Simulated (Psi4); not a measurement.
# CH3Cl (chloromethane) at HF/STO-3G

What is the vertical ionisation energy of CH3Cl (chloromethane) at HF/STO-3G? 

The results are computed with Psi4 1.11.

2 further runs of the same task are left out: 2 set aside as unsound or not needed.

**What was measured.**

NIST CCCBDB quotes, for the gas: vertical ionisation energy 11.29 eV.

The runs below are set against these values where they give the same quantity.

### 1 The system as given

CH3Cl: 5 atoms, total charge 0, spin state singlet. As SMILES, `CCl`. Geometry: relaxed at PBE0-D4/def2-TZVP.

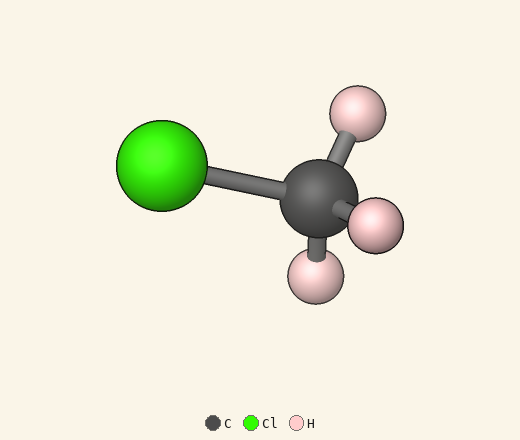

The structure, seen from a chosen angle (carbon dark grey, chlorine green, hydrogen pink).

### 2 The energy at HF/STO-3G

input.in

```
memory 1600 mb

molecule molecule1 {
  0 1
  C
  Cl 1 1.77297
  H 1 1.087452 2 108.65498
  H 1 1.087548 3 110.28018 2 118.98597
  H 1 1.087527 3 110.28189 4 122.03188
  symmetry c1
  no_reorient
  no_com
}

set globals {
  basis STO-3G
  puream true
  e_convergence 1e-09
  d_convergence 1e-08
  scf_type pk
}

e = energy("hf")
```

The run is started by

```bash
$ psi4 -n 1 input.in input.out
```

input.out:

```text
[...]
  Running in c1 symmetry.
[...]
  Nuclear repulsion =   51.538279347123733
[...]
  Multiplicity = 1
[...]
  Nalpha       = 13
  Nbeta        = 13
[...]
    Number of basis functions: 17
[...]
   @RHF iter   1:  -493.68655079549450   -1.22778e+00   1.23116e-02 DIIS/ADIIS
[...]
   @RHF iter   8:  -493.72243631759113   -5.68434e-13   1.47179e-09 DIIS
[...]
    Orbital Energies [Eh]
    ---------------------
    Doubly Occupied:
       1A   -103.686899     2A    -11.125570     3A    -10.370499
       4A     -7.814691     5A     -7.809037     6A     -7.809037
       7A     -1.070024     8A     -0.867754     9A     -0.596217
      10A     -0.596183    11A     -0.490663    12A     -0.381514
      13A     -0.381509
[...]
  @RHF Final Energy:  -493.72243631759113
   => Energetics <=
    Nuclear Repulsion Energy =             51.5382793471237335
    One-Electron Energy =                -784.5222393350114771
    Two-Electron Energy =                 239.2615236702965547
    Total Energy =                       -493.7224363175911321
[...]
 Multipole Moments:
 ------------------------------------------------------------------------------------
     Multipole            Electronic (a.u.)      Nuclear  (a.u.)        Total (a.u.)
 ------------------------------------------------------------------------------------
 L = 1.  Multiply by 2.5417464519 to convert [e a0] to [Debye]
 Dipole X            :         -0.0000068            0.0000053           -0.0000015
 Dipole Y            :          0.0001925           -0.0002127           -0.0000202
 Dipole Z            :          4.0262635           -4.9138213           -0.8875579
 Magnitude           :                                                    0.8875579
[...]
```

It took 2.2 s on 1 thread of Intel Xeon Platinum 8259CL at 2.50GHz (Skylake/Cascade Lake), shared host; peak memory 0.18 GiB.

### 3 The doublet cation, same level

calc.dat

```
memory 1600 mb

molecule system {
  1 2
  C
  Cl 1 1.77297
  H 1 1.087452 2 108.65498
  H 1 1.087548 3 110.28018 2 118.98597
  H 1 1.087527 3 110.28189 4 122.03188
  symmetry c1
  no_reorient
  no_com
}

set basis STO-3G
set reference uhf
set puream true
set e_convergence 1e-09
set d_convergence 1e-08
set scf_type pk
set maxiter 100

result, w = energy('hf', return_wfn=True)
oeprop(w, 'WIBERG_LOWDIN_INDICES', 'QUADRUPOLE', 'DIPOLE', title='HF')
print_variables()
```

The run is started by

```bash
$ psi4 -n 1 calc.dat calc.out
```

calc.out:

```text
[...]
  Running in c1 symmetry.
[...]
  Nuclear repulsion =   51.538279347123733
[...]
  Multiplicity = 2
[...]
  Nalpha       = 13
  Nbeta        = 12
[...]
    Number of basis functions: 17
[...]
   @UHF iter   1:  -493.26804822361447   -8.09280e-01   1.76213e-02 DIIS/ADIIS
[...]
   @UHF iter  51:  -493.36815801273491   -5.20686e-11   7.98125e-09 DIIS
[...]
   @S^2 Observed:                7.527881591E-01
[...]
    Orbital Energies [Eh]
    ---------------------
    Alpha Occupied:
       1A   -104.288314     2A    -11.436246     3A    -10.940756
       4A     -8.398686     5A     -8.380184     6A     -8.374003
       7A     -1.497227     8A     -1.197154     9A     -0.946614
      10A     -0.909499    11A     -0.878826    12A     -0.822700
      13A     -0.786867
    Alpha Virtual:
      14A      0.015353    15A      0.374544    16A      0.381016
      17A      0.421281
    Beta Occupied:
[...]
  @UHF Final Energy:  -493.36815801273491
   => Energetics <=
    Nuclear Repulsion Energy =             51.5382793471237335
    One-Electron Energy =                -773.2544387663565431
    Two-Electron Energy =                 228.3480014064978718
    Total Energy =                       -493.3681580127349093
  UHF NO Occupations:
  HONO-2 :   11  A 1.9998916
  HONO-1 :   12  A 1.9987718
[...]
 Multipole Moments:
 ------------------------------------------------------------------------------------
     Multipole            Electronic (a.u.)      Nuclear  (a.u.)        Total (a.u.)
 ------------------------------------------------------------------------------------
 L = 1.  Multiply by 2.5417464519 to convert [e a0] to [Debye]
 Dipole X            :          0.0019037            0.0000053            0.0019090
 Dipole Y            :         -0.0243554           -0.0002127           -0.0245681
 Dipole Z            :          4.0436586           -4.9138213           -0.8701627
 Magnitude           :                                                    0.8705116
 L = 2.  Multiply by 1.3450342976 to convert [e a0^2] to [Debye ang]
 Quadrupole XX       :        -16.9552272            5.6871902          -11.2680370
 Quadrupole XY       :         -0.0512615           -0.0000048           -0.0512663
[...]
```

It took 2.4 s on 1 thread of Intel Xeon Platinum 8259CL at 2.50GHz (Skylake/Cascade Lake), shared host; peak memory 0.18 GiB.

### 4 Results

At HF/STO-3G:

| quantity | value |
| --- | --- |
| singlet CH3Cl: total energy | -493.72244 Eh |
| singlet CH3Cl: dipole moment | 2.26 D |
| singlet CH3Cl: HOMO energy | -10.38 eV |
| singlet CH3Cl: LUMO energy | 10.35 eV |
| singlet CH3Cl: HOMO–LUMO gap | 20.74 eV |
| doublet cation: total energy | -493.36816 Eh |
| doublet cation: HOMO energy (highest over α and β) | -20.76 eV |
| doublet cation: LUMO energy (lowest over α and β) | -8.87 eV |
| doublet cation: ⟨S²⟩ | 0.753 |
| vertical ionisation energy (to the doublet cation) | 9.640 eV |

The vertical ionisation energy comes to 9.64 eV (930 kJ/mol). The negative HOMO energy of the first species, 10.38 eV, lies 0.74 eV above that difference. The measured vertical value is 11.29 eV (NIST CCCBDB): this level is 1.65 eV (15 %) too low. In a minimal basis such a difference can be off by several eV, whatever the method.
